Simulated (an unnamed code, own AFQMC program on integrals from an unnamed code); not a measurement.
**SiH3O (doublet): AFQMC on the coupled-cluster ladder at scale of all distances = 1.752, cc-pVDZ**

Aim: compute SiH3O (doublet) with auxiliary-field quantum Monte Carlo on the same integrals as coupled cluster, and set the energies side by side.

The runs use the unnamed code, Gaussian basis, and an in-house AFQMC program on its integrals; all values are calculated; cc-pVDZ, frozen cores.

Plan: PBE (unrestricted); r2SCAN (unrestricted); PBE0 (unrestricted); B3LYP (unrestricted); wB97M-V (unrestricted); B2PLYP (unrestricted); CCSD(T) on UHF; Phaseless AFQMC, CISD trial on UHF; Phaseless AFQMC, single-determinant trial on UHF; CCSD(T) on ROHF; Phaseless AFQMC, CISD trial on ROHF; Phaseless AFQMC, single-determinant trial on ROHF.

### Step 1. What is computed

The geometry derives from a PBE0/def2-TZVP stationary point (not a proven minimum). All distances are scaled together.

5 atoms, charge 0, spin multiplicity 2.

Atoms are counted from 1 here; the program's logs count them from 0.

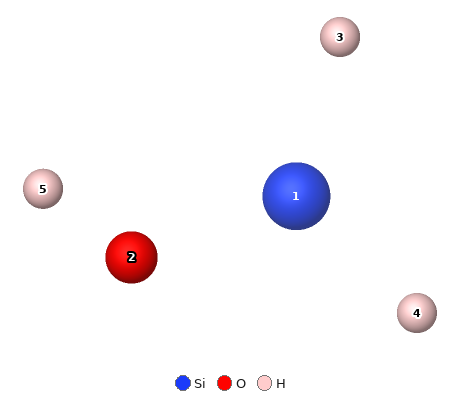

The geometry (silicon blue, oxygen red, hydrogen pink); atoms are numbered from 1 in the order of the file.

### Step 2. PBE (unrestricted)

in.yaml

```yaml
crystal:
  periodic: [false, false, false]
  atoms:
    - {symbol: Si, position_ang: [-0.151765, -0.056548, 1.014648]}
    - {symbol: O, position_ang: [0.155036, 0.174588, -1.854725]}
    - {symbol: H, position_ang: [1.125648, -2.151621, 1.941885]}
    - {symbol: H, position_ang: [0.851430, 2.134962, 2.005861]}
    - {symbol: H, position_ang: [-0.209194, -1.178979, -2.779419]}
basis:
  gaussian: {orbitals: cc-pVDZ}
magnetization: {spin_polarized: true, initial_magnetization: 1}
hamiltonian: {xc: {name: PBE}}
output: {orbitals: {seedname: orbitals}}
```

Command:

```sh
$ dft run in.yaml --threads 1 --pin off --events-out ev --progress --plain --max-ram 1382MiB
```

Standard output:

```text
Functional definition: PBE
  name "PBE"
  cite "Perdew, Burke & Ernzerhof, Phys. Rev. Lett. 77, 3865 (1996) doi:10.1103/PhysRevLett.77.3865"
  parent pbe
  parameter kappa = 0.804
  parameter beta = 0.06672455060314922
  exchange = pbe_x(kappa = kappa, mu = beta*pi^2/3)
  correlation = pbe_c(beta = beta)
547 factors; their error is unknown
mean field evaluation 1: about -9940.0158 eV, gradient 5.2e1 eV
mean field evaluation 2: about -9623.2424 eV, gradient 1.3e2 eV
mean field evaluation 4: about -9914.2481 eV, gradient 8.4e1 eV
mean field evaluation 8: about -9955.3799 eV, gradient 9.8e-1 eV
mean field evaluation 16: about -9955.4500 eV, gradient 2.4e-5 eV
mean field evaluation 32: about -9955.2355 eV, gradient 1.1e0 eV
mean field evaluation 64: about -9954.5775 eV, gradient 6.6e0 eV
mean field -9955.45001475 eV, -365.8560399957 hartree, gradient 2.4e-5 eV, S^2 1.112764; 10 other end points of the search recorded, 0 dependent functions left out
reference -9955.45005441 eV, -365.8560414531 hartree; 13, 12 occupied and 34, 35 virtual orbitals, 547 factors
Total energy: -9955.45005441 eV, -365.8560414531 hartree
```

Run time: 3.1 s. Hardware: 1 thread of Arm Neoverse V2, shared host.

From the report: ⟨S²⟩ of the determinant 1.113 (pure doublet: 0.75).

### Step 3. r2SCAN (unrestricted)

in.yaml, as its differences from that of step 2:

```diff
@@ -11,3 +11,2 @@
 magnetization: {spin_polarized: true, initial_magnetization: 1}
-hamiltonian: {xc: {name: PBE}}
-output: {orbitals: {seedname: orbitals}}
+hamiltonian: {xc: {name: r2SCAN}}
```

Launched as before.

Standard output, cut to the lines that bear on the results:

```text
Functional definition: r2SCAN
  name "r2SCAN"
  cite "Furness, Kaplan, Ning, Perdew & Sun, J. Phys. Chem. Lett. 11, 8208 (2020) doi:10.1021/acs.jpclett.0c02405"
  cite "Furness, Kaplan, Ning, Perdew & Sun, J. Phys. Chem. Lett. 11, 9248 (2020) doi:10.1021/acs.jpclett.0c03077"
  parent r2scan
[...]
547 factors; their error is unknown
[...]
mean field -9959.47194803 eV, -366.0038433175 hartree, gradient 1.3e-5 eV, S^2 1.738411; 12 other end points of the search recorded, 0 dependent functions left out
reference -9959.47196087 eV, -366.0038437894 hartree; 13, 12 occupied and 34, 35 virtual orbitals, 547 factors
Total energy: -9959.47196087 eV, -366.0038437894 hartree
```

It took 15 s on 1 thread of Arm Neoverse V2, shared host.

From the report: ⟨S²⟩ of the determinant 1.738 (pure doublet: 0.75). The determinant is far from a pure spin state, so its energy mixes those of several spin states (harmless only where they are near-degenerate, as at dissociation).

### Step 4. PBE0 (unrestricted)

in.yaml, as its differences from that of step 3:

```diff
@@ -11,2 +11,3 @@
 magnetization: {spin_polarized: true, initial_magnetization: 1}
-hamiltonian: {xc: {name: r2SCAN}}
+hamiltonian: {xc: {name: PBE0}}
+output: {orbitals: {seedname: orbitals}}
```

Same command.

Standard output, cut to the lines that bear on the results:

```text
Functional definition: PBE0
  name "PBE0"
  cite "Adamo & Barone, J. Chem. Phys. 110, 6158 (1999) doi:10.1063/1.478522"
  cite "Perdew, Burke & Ernzerhof, Phys. Rev. Lett. 77, 3865 (1996) doi:10.1103/PhysRevLett.77.3865"
  parent pbe
[...]
449 factors; integrals over basis functions are off by at most 9.6e-4 eV
[...]
mean field -9955.31569997 eV, -365.8511040187 hartree, gradient 7.1e-6 eV, S^2 1.813496; 12 other end points of the search recorded, 0 dependent functions left out
reference -9955.31573116 eV, -365.8511051647 hartree; 13, 12 occupied and 34, 35 virtual orbitals, 449 factors
Total energy: -9955.31573116 eV, -365.8511051647 hartree
```

It took 9.5 s on 1 thread of Arm Neoverse V2, shared host.

From the report: ⟨S²⟩ of the determinant 1.813 (pure doublet: 0.75). The determinant is far from a pure spin state, so its energy mixes those of several spin states (harmless only where they are near-degenerate, as at dissociation).

### Step 5. B3LYP (unrestricted)

in.yaml, as its differences from that of step 4:

```diff
@@ -11,3 +11,2 @@
 magnetization: {spin_polarized: true, initial_magnetization: 1}
-hamiltonian: {xc: {name: PBE0}}
-output: {orbitals: {seedname: orbitals}}
+hamiltonian: {xc: {name: B3LYP}}
```

Launched as before.

Standard output, cut to the lines that bear on the results:

```text
Functional definition: B3LYP
  name "B3LYP"
  cite "Stephens, Devlin, Chabalowski & Frisch, J. Phys. Chem. 98, 11623 (1994) doi:10.1021/j100096a001"
  cite "Becke, Phys. Rev. A 38, 3098 (1988) doi:10.1103/PhysRevA.38.3098"
  cite "Lee, Yang & Parr, Phys. Rev. B 37, 785 (1988) doi:10.1103/PhysRevB.37.785"
  cite "Vosko, Wilk & Nusair, Can. J. Phys. 58, 1200 (1980) doi:10.1139/p80-159"
[...]
449 factors; integrals over basis functions are off by at most 9.6e-4 eV
[...]
mean field -9961.94830503 eV, -366.0948477587 hartree, gradient 4.9e-6 eV, S^2 1.523573; 9 other end points of the search recorded, 0 dependent functions left out
reference -9961.94857827 eV, -366.0948578002 hartree; 13, 12 occupied and 34, 35 virtual orbitals, 449 factors
Total energy: -9961.94857827 eV, -366.0948578002 hartree
```

It took 7.5 s on 1 thread of Arm Neoverse V2, shared host.

From the report: ⟨S²⟩ of the determinant 1.524 (pure doublet: 0.75). The determinant is far from a pure spin state, so its energy mixes those of several spin states (harmless only where they are near-degenerate, as at dissociation).

### Step 6. wB97M-V (unrestricted)

in.yaml, as its differences from that of step 5:

```diff
@@ -11,2 +11,3 @@
 magnetization: {spin_polarized: true, initial_magnetization: 1}
-hamiltonian: {xc: {name: B3LYP}}
+hamiltonian: {xc: {name: wB97M-V}}
+output: {orbitals: {seedname: orbitals}}
```

Same command.

Standard output, cut to the lines that bear on the results:

```text
Functional definition: wB97M-V
  name "wB97M-V"
  cite "Mardirossian & Head-Gordon, J. Chem. Phys. 144, 214110 (2016) doi:10.1063/1.4952647"
  cite "Becke, J. Chem. Phys. 107, 8554 (1997) doi:10.1063/1.475007"
  cite "Vydrov & Van Voorhis, J. Chem. Phys. 133, 244103 (2010) doi:10.1063/1.3521275"
  # Of w^i u^j: cxij and so on, Table III.
[...]
  gx(w, u) = 1 - cx + cx01*u + cx10*w
  gss(w, u) = css00 + css04*u^4 + css10*w + css20*w^2 + css43*w^4*u^3
  gos(w, u) = cos00 + cos10*w + (cos20 + cos21*u)*w^2 + (cos60 + cos61*u)*w^6
[...]
      + integral(e_c_pw_mod_opposite_spin*gos(b97_w_opposite, b97_u_opposite)) + vv10(b, c)
449 factors; integrals over basis functions are off by at most 9.6e-4 eV
148 factors; integrals over basis functions are off by at most 2.5e-5 eV
[...]
mean field -9959.07328709 eV, -365.9891927982 hartree, gradient 9.8e-6 eV, S^2 1.665404; 8 other end points of the search recorded, 0 dependent functions left out
reference -9959.07332766 eV, -365.9891942893 hartree; 13, 12 occupied and 34, 35 virtual orbitals, 449 factors
Total energy: -9959.07332766 eV, -365.9891942893 hartree
```

Wall time 21 s (1 thread of Arm Neoverse V2, shared host).

From the report: ⟨S²⟩ of the determinant 1.665 (pure doublet: 0.75). The determinant is far from a pure spin state, so its energy mixes those of several spin states (harmless only where they are near-degenerate, as at dissociation).

### Step 7. B2PLYP (unrestricted)

in.yaml, as its differences from that of step 6:

```diff
@@ -11,3 +11,3 @@
 magnetization: {spin_polarized: true, initial_magnetization: 1}
-hamiltonian: {xc: {name: wB97M-V}}
-output: {orbitals: {seedname: orbitals}}
+hamiltonian: {xc: {name: B2PLYP}}
+correlation: {electrons: outside_noble_gas}
```

Launched as before.

Standard output, cut to the lines that bear on the results:

```text
Functional definition: B2PLYP
  name "B2PLYP"
  cite "Grimme, J. Chem. Phys. 124, 034108 (2006) doi:10.1063/1.2148954"
  cite "Becke, Phys. Rev. A 38, 3098 (1988) doi:10.1103/PhysRevA.38.3098"
  cite "Lee, Yang & Parr, Phys. Rev. B 37, 785 (1988) doi:10.1103/PhysRevB.37.785"
[...]
449 factors; integrals over basis functions are off by at most 9.6e-4 eV
[...]
mean field -9953.53657603 eV, -365.7857224197 hartree, gradient 2.5e-8 eV, S^2 2.354076; 12 other end points of the search recorded, 0 dependent functions left out
6 core orbitals not correlated: weight in the atoms' cores, before any rotation towards them, 1.000 or more for the frozen orbitals, at most 0.000 for the correlated occupied ones
reference -9953.53675174 eV, -365.7857288769 hartree; 7, 6 occupied and 34, 35 virtual orbitals, 449 factors
second order -6.87995026 eV of doubles, -0.00000000 eV of singles
Total energy: -9955.39433831 eV, -365.8539939242 hartree
```

Wall time 16 s (1 thread of Arm Neoverse V2, shared host).

From the report: ⟨S²⟩ of the determinant 2.354 (pure doublet: 0.75). The determinant is far from a pure spin state, so its energy mixes those of several spin states (harmless only where they are near-degenerate, as at dissociation).

### Step 8. CCSD(T) on UHF

in.yaml, as its differences from that of step 7:

```diff
@@ -11,3 +11,2 @@
 magnetization: {spin_polarized: true, initial_magnetization: 1}
-hamiltonian: {xc: {name: B2PLYP}}
-correlation: {electrons: outside_noble_gas}
+correlation: {method: ccsd_t, electrons: outside_noble_gas, hamiltonian_folder: ham}
```

Same command.

Standard output, cut to the lines that bear on the results:

```text
Functional definition: HF
  name "HF"
  cite "Fock, Z. Phys. 61, 126 (1930) doi:10.1007/BF01340294"
  parent pbe
[...]
449 factors; integrals over basis functions are off by at most 9.6e-4 eV
[...]
mean field -9936.63427478 eV, -365.1645743055 hartree, gradient 2.5e-6 eV, S^2 3.058413; 29 other end points of the search recorded, 0 dependent functions left out
determinant -9936.63427478 eV, -365.1645743055 hartree, with singles and doubles -9943.05616535 eV, -365.4005744310 hartree
determinant -9936.58923844 eV, -365.1629192505 hartree, with singles and doubles -9943.00150098 eV, -365.3985655527 hartree
determinant -9936.45667099 eV, -365.1580474867 hartree, with singles and doubles -9942.90465004 eV, -365.3950063461 hartree
determinant -9936.38324799 eV, -365.1553492412 hartree, with singles and doubles -9942.91631737 eV, -365.3954351127 hartree
[...]
determinant -9935.12617998 eV, -365.1091528439 hartree, with singles and doubles -9943.09261247 eV, -365.4019138381 hartree
determinant -9935.12617998 eV, -365.1091528439 hartree, with singles and doubles -9943.28535858 eV, -365.4089971271 hartree
6 core orbitals not correlated: weight in the atoms' cores, before any rotation towards them, 1.000 or more for the frozen orbitals, at most 0.000 for the correlated occupied ones
reference -9936.63427478 eV, -365.1645743055 hartree; 7, 6 occupied and 34, 35 virtual orbitals, 449 factors
second order -4.66521626 eV of doubles, -0.00000000 eV of singles
cycle   1  -6.65858953 eV  change   -4.3e-6 eV  update   6.8e-6
[...]
cycle   4  -6.65863418 eV  change   -1.2e-5 eV  update   3.6e-6
perturbative correction -0.30367792 eV, -0.0111599576 hartree
WARN: the results are in doubt because among natural orbitals full CI differs from the method by -0.094 eV
Total energy: -9943.59658688 eV, -365.4204345560 hartree
In doubt: among natural orbitals full CI differs from the method by -0.094 eV
```

Wall time 29 s (1 thread of Arm Neoverse V2, shared host).

From the report: ⟨S²⟩ of the determinant 3.058 (pure doublet: 0.75); correlation -6.9623 eV; T1 0.101; largest double amplitude 0.14. The determinant is far from a pure spin state, so its energy mixes those of several spin states (harmless only where they are near-degenerate, as at dissociation). Mind the lines of doubt at the end of the log.

This run also writes the integrals to the folder ham.

### Step 9. Phaseless AFQMC, CISD trial on UHF

It reads the integrals that the CCSD(T) run on this determinant wrote.

Command:

```sh
$ afqmc ham --method phaseless --trial cisd --walkers 60 --populations 1 --least-time 40 --time-step 0.005 --steps-per-block 50 --equilibration-blocks 40 --max-blocks 300 --target-error 0.00086 --factor-cut 1e-05 --start spin_pure --seed 2750 --release-times 0.24,0.51,0.99,1.62,2.4 --release-step 0.03 --release-every 4 --taylor-order 6
```

Standard output:

```text
orbitals 41  electrons 7 6  factors 257 of 449
reference energy -365.16457431 Eh
CCSD correlation -0.24469906 Eh in 37 cycles, weight of the determinant in the CISD state 0.5659
energy of the start -365.277911 Eh
 block  time / (1/Eh)  mean weight  energy / Eh
     1     0.250  1.0039  -365.346911
     2     0.500  1.0037  -365.367276
     3     0.750  0.9959  -365.398823
     4     1.000  1.0016  -365.406159
     5     1.250  0.9970  -365.399920
     6     1.500  1.0012  -365.409758
     7     1.750  1.0035  -365.437976
     8     2.000  0.9994  -365.435137
     9     2.250  1.0001  -365.426817
    10     2.500  1.0009  -365.425084
    17     4.250  1.0004  -365.411813
    25     6.250  1.0021  -365.437095
    33     8.250  0.9998  -365.420933
    41    10.250  0.9981  -365.427365
    49    12.250  0.9997  -365.436180
    57    14.250  1.0035  -365.444332
    65    16.250  1.0003  -365.410973
    73    18.250  0.9988  -365.412892
    81    20.250  1.0022  -365.423848
    89    22.250  1.0023  -365.438207
    97    24.250  1.0000  -365.437215
   105    26.250  0.9976  -365.441485
   113    28.250  1.0018  -365.446956
   121    30.250  0.9998  -365.439324
   129    32.250  1.0014  -365.434631
   137    34.250  0.9991  -365.421749
   145    36.250  0.9967  -365.418352
   153    38.250  1.0012  -365.409924
   161    40.250  0.9975  -365.436213
   169    42.250  0.9923  -365.423923
   177    44.250  0.9978  -365.426141
   185    46.250  1.0043  -365.398096
   193    48.250  1.0010  -365.451392
   201    50.250  0.9982  -365.419698
   209    52.250  0.9964  -365.478991
   217    54.250  1.0031  -365.433186
   225    56.250  1.0011  -365.442557
   233    58.250  1.0004  -365.426060
   241    60.250  0.9993  -365.407555
   249    62.250  1.0026  -365.418999
   257    64.250  1.0017  -365.447977
   265    66.250  0.9988  -365.425214
   273    68.250  0.9985  -365.409132
   281    70.250  1.0044  -365.423860
   289    72.250  1.0044  -365.444229
   297    74.250  1.0015  -365.408345
   305    76.250  0.9936  -365.420492
   313    78.250  0.9987  -365.439229
   321    80.250  1.0012  -365.429089
   329    82.250  1.0025  -365.456199
   337    84.250  0.9975  -365.423404
blocks merged  error / Eh  count
     1  0.000915  300
     2  0.001139  150
     4  0.001375  75
     8  0.001597  37
    16  0.001632  18
    32  0.001389  9
released: time / (1/Eh)  energy / Eh  error  mean overlap
  0.24  -365.430075  0.002042  0.9907
  0.51  -365.427623  0.002548  0.9976
  0.99  -365.432704  0.002395  0.9876
  1.62  -365.441351  0.005115  0.9515
  2.40  -365.444575  0.007680  0.9417
energy -365.425951 +/- 0.001632 Eh
```

Energy -9943.7467 ± 0.0444 eV. Caveats: constraint bias not in the error; error above the target; large difference.

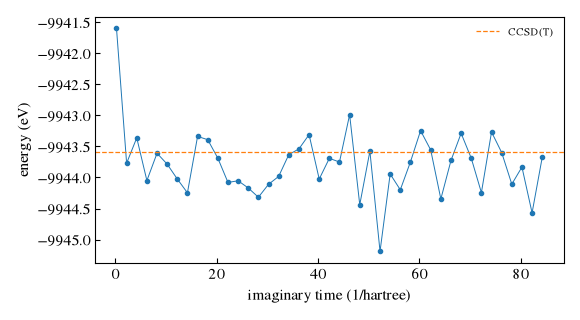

Block energies along the walk.

### Step 10. Phaseless AFQMC, single-determinant trial on UHF

It reads the integrals that the CCSD(T) run on this determinant wrote.

Command:

```sh
$ afqmc ham --method phaseless --trial hf --walkers 120 --populations 1 --least-time 40 --time-step 0.005 --steps-per-block 20 --equilibration-blocks 160 --max-blocks 600 --target-error 0.00258 --factor-cut 1e-05 --start spin_pure --seed 3823 --taylor-order 6
```

Standard output:

```text
orbitals 41  electrons 7 6  factors 257 of 449
reference energy -365.16457431 Eh
CCSD correlation -0.24469906 Eh in 37 cycles, weight of the determinant in the CISD state 0.5659
energy of the start -365.201267 Eh
 block  time / (1/Eh)  mean weight  energy / Eh
     1     0.100  0.9990  -365.270066
     2     0.200  1.0008  -365.304943
     3     0.300  1.0021  -365.335142
     4     0.400  1.0032  -365.367756
     5     0.500  0.9998  -365.386739
     6     0.600  1.0026  -365.386359
     7     0.700  1.0002  -365.393253
     8     0.800  0.9990  -365.381246
     9     0.900  0.9997  -365.388441
    10     1.000  0.9989  -365.397725
    15     1.500  1.0007  -365.411204
    29     2.900  1.0005  -365.406861
    43     4.300  1.0004  -365.453865
    57     5.700  0.9994  -365.424679
    71     7.100  1.0019  -365.415314
    85     8.500  1.0010  -365.417751
    99     9.900  1.0011  -365.417317
   113    11.300  0.9978  -365.405263
   127    12.700  0.9997  -365.404494
   141    14.100  1.0003  -365.442975
   155    15.500  1.0005  -365.460117
   169    16.900  0.9996  -365.420447
   183    18.300  1.0008  -365.405229
   197    19.700  1.0018  -365.427527
   211    21.100  0.9990  -365.421148
   225    22.500  0.9917  -365.426382
   239    23.900  0.9917  -365.456036
   253    25.300  1.0006  -365.469671
   267    26.700  0.9993  -365.429449
   281    28.100  0.9990  -365.412399
   295    29.500  1.0004  -365.445278
   309    30.900  1.0010  -365.411821
   323    32.300  1.0016  -365.449376
   337    33.700  1.0004  -365.429900
   351    35.100  0.9977  -365.424530
   365    36.500  0.9971  -365.409257
   379    37.900  0.9993  -365.441596
   393    39.300  0.9995  -365.421511
   407    40.700  1.0007  -365.445148
   421    42.100  1.0005  -365.412783
   435    43.500  1.0013  -365.411346
   449    44.900  0.9983  -365.417578
   463    46.300  1.0016  -365.442867
   477    47.700  0.9972  -365.440857
   491    49.100  0.9978  -365.420572
   505    50.500  1.0007  -365.423238
   519    51.900  0.9980  -365.400474
   533    53.300  1.0000  -365.446971
   547    54.700  0.9977  -365.421157
blocks merged  error / Eh  count
     1  0.000922  400
     2  0.001218  200
     4  0.001582  100
     8  0.001934  50
    16  0.002035  25
    32  0.002799  12
energy -365.426703 +/- 0.002035 Eh
```

Energy -9943.7672 ± 0.0554 eV. The run doesn't count as converged. Caveats: constraint bias not in the error; halves of the run differ; large difference. The error still grows with block length (0.0526 to 0.0762 eV), so the bar may be too small.

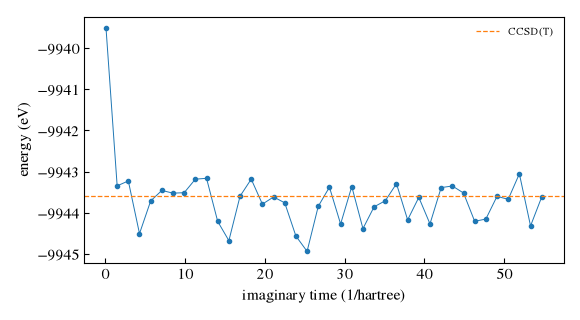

Block energies along the walk.

### Step 11. CCSD(T) on ROHF

in.yaml, as its differences from that of step 8:

```diff
@@ -10,3 +10,3 @@
   gaussian: {orbitals: cc-pVDZ}
-magnetization: {spin_polarized: true, initial_magnetization: 1}
+magnetization: {spin_polarized: false, initial_magnetization: 1}
 correlation: {method: ccsd_t, electrons: outside_noble_gas, hamiltonian_folder: ham}
```

Command:

```sh
$ dft run in.yaml --threads 1 --pin off --events-out ev --progress --plain --max-ram 1382MiB
```

Standard output, cut to the lines that bear on the results:

```text
Functional definition: HF
  name "HF"
  cite "Fock, Z. Phys. 61, 126 (1930) doi:10.1007/BF01340294"
  parent pbe
[...]
449 factors; integrals over basis functions are off by at most 9.6e-4 eV
[...]
mean field -9933.26928540 eV, -365.0409132266 hartree, gradient 2.8e-6 eV, S^2 0.750000; 17 other end points of the search recorded, 0 dependent functions left out
[...]
determinant -9933.26928540 eV, -365.0409132266 hartree, with singles and doubles -9943.34230248 eV, -365.4110897765 hartree
determinant -9933.13175394 eV, -365.0358590388 hartree, with singles and doubles -9943.21030342 eV, -365.4062389008 hartree
determinant -9931.95483559 eV, -364.9926080870 hartree, with singles and doubles -9942.60202269 eV, -365.3838849963 hartree
determinant -9931.90374339 eV, -364.9907304835 hartree, with singles and doubles -9942.58445571 eV, -365.3832394216 hartree
[...]
determinant -9933.26928540 eV, -365.0409132266 hartree, with singles and doubles -9943.36976569 eV, -365.4120990310 hartree
determinant -9933.13175394 eV, -365.0358590388 hartree, with singles and doubles -9943.23380606 eV, -365.4071026066 hartree
determinant -9931.14506584 eV, -364.9628495978 hartree, with singles and doubles -9943.12414470 eV, -365.4030726262 hartree
[...]
unrestricted determinant -9936.63427478 eV, -365.1645743055 hartree, S^2 3.0584
6 core orbitals not correlated: weight in the atoms' cores, before any rotation towards them, 1.000 or more for the frozen orbitals, at most 0.000 for the correlated occupied ones
reference -9933.26928540 eV, -365.0409132266 hartree; 7, 6 occupied and 34, 35 virtual orbitals, 449 factors
second order -7.79411433 eV of doubles, -0.08087220 eV of singles
cycle   1  -10.10048040 eV  change   -1.1e-7 eV  update   7.5e-6
perturbative correction -0.44174331 eV, -0.0162337671 hartree
Total energy: -9943.81150911 eV, -365.4283328022 hartree
```

Run time: 16 s. Hardware: 1 thread of Arm Neoverse V2, shared host.

From the report: correlation -10.5422 eV; T1 0.059; largest double amplitude 0.17.

This run also writes the integrals to the folder ham.

(Part 1 of 2 ends here.)
